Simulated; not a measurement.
# Counting the atoms in a cell of CuO

CuO in the orthorhombic space group Cccm; a = 4.163 Å, b = 4.177 Å and c = 5.152 Å. Cell and atoms were relaxed with PBE.

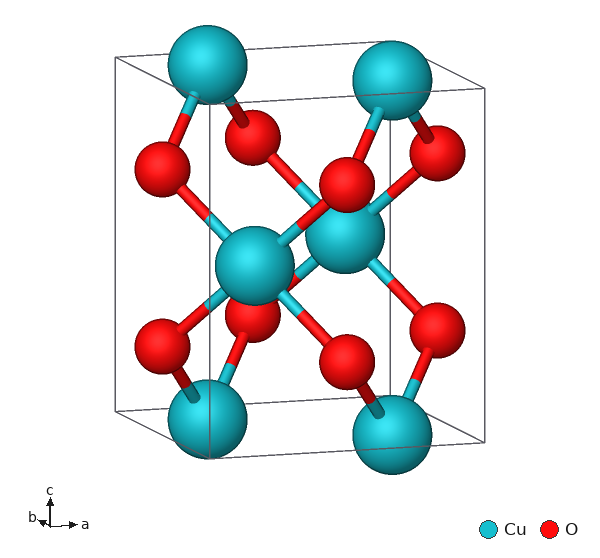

The picture shows more atoms than one cell owns: a corner is shared by eight cells, an edge by four and a face by two. That gives:

| element | place | drawn | share of each | atoms |
| --- | --- | --- | --- | --- |
| Cu | on a face | 4 | 1/2 | 2 |
| Cu | inside | 2 | 1 | 2 |
| O | on a face | 8 | 1/2 | 4 |

So the cell holds 4 Cu and 4 O, which is four formula units of CuO.

Its volume is 89.58 Å³ and the atoms in it weigh 318.18 u, so the density is 318.18 × 1.6605 / 89.58 = 5.90 g/cm³.

Cost of the run (cell relaxation, PBE, CuO, 4 atoms, k-mesh 12×12×8, cutoff 420 eV): 7.8 min of wall time on 4 threads of Arm Neoverse N1, shared host.
